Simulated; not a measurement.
# Cost against accuracy in the optics of CeSb, part 2 of 2

Settings are changed, step by step, from a base run on CeSb. The cell comes from an older database entry, whose edges can differ from later determinations, mostly by under a per cent.

DFT, PBE, plane-wave PAW, default files, scalar-relativistic, independent-particle optical response without local fields.

So far. Step 5 (Bands for a narrow window): The Drude plasma energy along the first axis stays at 1.82 eV, in 48 % of the base run's time. Step 6 (Volume, +6 %): The conductivity's main peak above 1 eV goes from 21.1 to 20.9 eV, the Drude plasma energy along the first axis goes from 1.82 to 1.54 eV and another loss peak is now the strongest, at 13.5 eV against 23.5 eV before, at 1.4 times the base run's time.

The database entry behind the starting cell differs from later determinations by our own check (about 0.3 % short), so it need not match the best structure at ambient conditions.

In doubt: a part-filled 4f shell, where there is one, can sit in one of many states, so energies may not be the lowest and differences between runs may mislead.

## (7) Cutoff, 300 eV

The plane-wave cutoff bounds the basis of the wave functions.

input.yaml reads:

```yaml
crystal:
  lattice:
    - [0.0, 3.1995, 3.1995]
    - [3.1995, 0.0, 3.1995]
    - [3.1995, 3.1995, 0.0]
  atoms:
    - { symbol: Ce, position: [0.0, 0.0, 0.0], spin: 1.0 }
    - { symbol: Sb, position: [0.5, 0.5, 0.5] }
magnetization:
  spin_polarized: true
kpoints:
  mp_grid: { grid: [8, 8, 8] }
scf:
  occupations: { method: fermi_dirac, width: 0.1 }
hamiltonian:
  xc: pbe
  pseudopotentials: { kind: paw }
basis:
  ecutwfc: 300
output:
  optics:
    e_range: [0, 30]
    de: 0.05
    sigma: 0.2
    drude_damping: 0.1
    nscf_kmesh: { grid: [11, 11, 11] }
    bands: auto
```

Started as:

```
$ dft run input.yaml --threads 2 --pin off --max-ram 5120MiB --backend cpu --events-out ev --progress --plain --runs-dir out
```

Numbers of over 12 decimals in the logs are rounded to 6 here.

Output:

```text
Warning: basis.ecutwfc = 300 eV is below the records' recommended 420 eV, and the density's cutoff is lower with it unless basis.ecutrho_ratio is high enough to keep the records' density cutoff: compare with a run at a higher cutoff
[...]
Crystal: 2 atoms, lattice volume = 65.505 Å³
Basis set: ecut = 300 eV, 749 PW (Γ)
Bands: 24, of which v1, the nominal top of the filled ones, is band 14 counted from 1 (13 counted from 0)
[...]
k-points: 29 of 512
[...]
SCF 1 converged in 20 iterations: F = -13062.180722 eV  dr2 = 1.09e-13
[...]
SCF converged after 20 iterations
Magnetization: 0.8437 μB (13.9218 up, 13.0782 down)
[...]
Free energy (F): -13062.180722 eV
[...]
Fermi energy:    10.653907 eV
[...]
(head of the table of spectra)
# intraband_term = drude
# n_periodic_directions = 3
[...]
# eps1_interband_at_0_completed(xx yy zz) = 48.104265 48.104265 48.104265
# k_sum = mesh_cells
# eps2_relative_error = 0.0090
# drude_weight_relative_error = 0.0118
# eps1_interband_at_0_relative_error = 0.0159
# f_sum_interband_n_eff(xx yy zz) = 25.261257 25.261257 25.261257
# f_sum_interband_n_eff_momentum_only(xx yy zz) = 22.505072 22.505072 22.505072
# fermi_ev = 10.653979
# fermi_mp_grid = 11 11 11
# fermi_mp_shift = 0 0 0
# occupation_method = fermi_dirac
# smearing_width_ev = 1e-1
# drude_damping_ev = 1e-1
[...]
# drude_plasma_energy_ev(xx yy zz) = 1.801466 1.801466 1.801466
# f_sum_intraband_n_eff(xx yy zz) = 0.154175 0.154175 0.154175
# f_sum_n_eff(xx yy zz) = 25.415432 25.415432 25.415432 of n_electrons = 27.000000
```

It took 1.8 min on 2 threads of Arm Neoverse N1, shared host; peak memory 1.4 GiB; 2.9 min of CPU time.

This step gave:

```
magnetization                                                : 0.8437 μB
absolute magnetization                                       : 0.9177 μB
site moments                                                 : 0.8123, -0.03371 μB
main peak of the optical conductivity above 1 eV, first axis : 21.09 eV
centre of weight of the strongest loss peak in the window    : 23.45 eV
Drude plasma energy, first axis                              : 1.801 eV
spectra valid up to                                          : 35.91 eV
program's estimate of the k-sum error in Im epsilon          : 0.9 %
electrons in the f-sum                                       : 25.42
```

The Im ε has structure finer than the step of the table below, so its rows give means over 2 eV, whole bins alone (the curve runs from 0.3 to 30 eV). Peaks (eV: height): base run 1.4: 20.3, 21.1: 2.80; cutoff, 300 eV 1.4: 20.3, 21.1: 2.80.

The runs together. Table of Im ε by photon energy; means over each step:

```csv
photon energy (eV),base run,"cutoff, 300 eV"
2,14.6,14.6
4,10.3,10.3
6,6.99,7.00
8,1.86,1.86
10,1.38,1.37
12,0.948,0.949
14,0.337,0.337
16,0.158,0.158
18,0.587,0.594
20,1.80,1.81
22,1.31,1.29
24,0.315,0.311
26,0.363,0.364
28,0.196,0.195
```

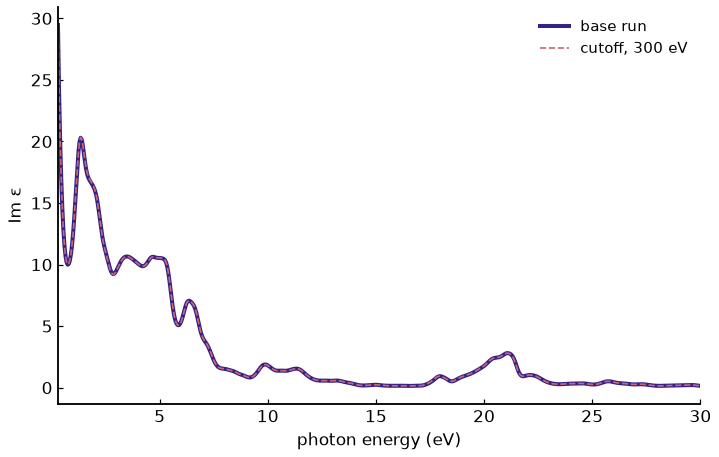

Im ε against photon energy.

The conductivity's main peak above 1 eV stays at 21.1 eV, the Drude plasma energy along the first axis goes from 1.82 to 1.80 eV and the centre of weight of the strongest loss peak stays at 23.5 eV, in 52 % of the base run's time.

## (8) Cost and result

Times are for 2 threads of Arm Neoverse N1, shared host. The runs compared:

```csv
no.,run,"Drude plasma energy, first axis (eV)",time,memory (GiB)
1,spectrum,1.815,3.5 min,1.5
2,"sum at the mesh points, shifted, 11×11×11 (k not converged)",1.813,2.7 min,1.5
3,"coarser mesh, 7×7×7",1.814,1.8 min,0.9
4,bands for a narrow window,1.815,1.7 min,1.2
5,"volume, +6 %",1.542,4.7 min,1.5
6,"cutoff, 300 eV",1.801,1.8 min,1.4
```

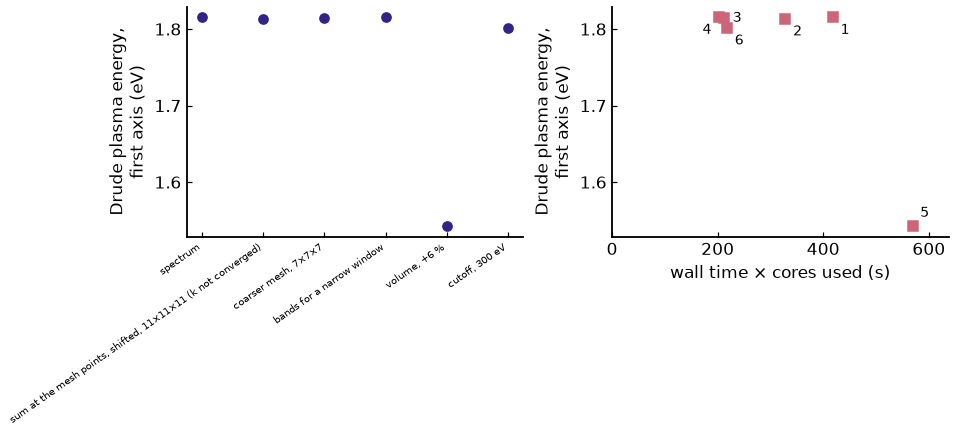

The series as plots; the last panel sets the first result against cost, with the runs numbered as in the table.

## (9) Summary of results

| Item | Value |
| --- | --- |
| main peak of the optical conductivity above 1 eV, first axis | 21.1 eV |
| Drude plasma energy, first axis | 1.82 eV |
| centre of weight of the strongest loss peak in the window, first axis | 23.5 eV |

In words: The Drude plasma energy along the first axis moves most in “volume, +6 %” (-15 %). It changes by under 1 % in “cutoff, 300 eV”, “sum at the mesh points, shifted, 11×11×11”, “coarser mesh, 7×7×7” and “bands for a narrow window”. Along x the bare Drude plasma energy is 1.8 eV; Re ε first rises through zero at 0.39 eV, far lower, because interband transitions screen the carriers. Im ε is 21 there, so the loss peak at that energy is weak. Across the runs of step 8 the Drude plasma energy, first axis runs from 1.54 eV (volume, +6 %) to 1.82 eV (bands for a narrow window), while the wall time spans a factor of 2.8. In the base run ε includes the program's bounded estimate of what the bands above those summed add. The carriers' damping of 0.1 eV is typed, not computed; at 0.8 eV the carriers give 6 % of Im ε along the first axis; the rest comes from the sum over bands, which at low energy also holds close bands and the noise of the mesh. Open f shells are treated without a Hubbard term, which puts f bands too near the Fermi level. Spin-orbit coupling is left out although heavy atoms are present. The magnetic state comes from one start and need not be the lowest. The Fermi-Dirac width of 0.1 eV acts as an electron temperature of 1200 K in the carriers' term.

[Logs are printed without paths, hosts, clocks, repeated set-up lines and the standing remarks that a program may print on its own settings, such as how far it seeks lower states.]

[Hosts, paths, dates, database ids (printed as entryN), source tags and the programs' standing remarks are cut or masked in the printed files.]
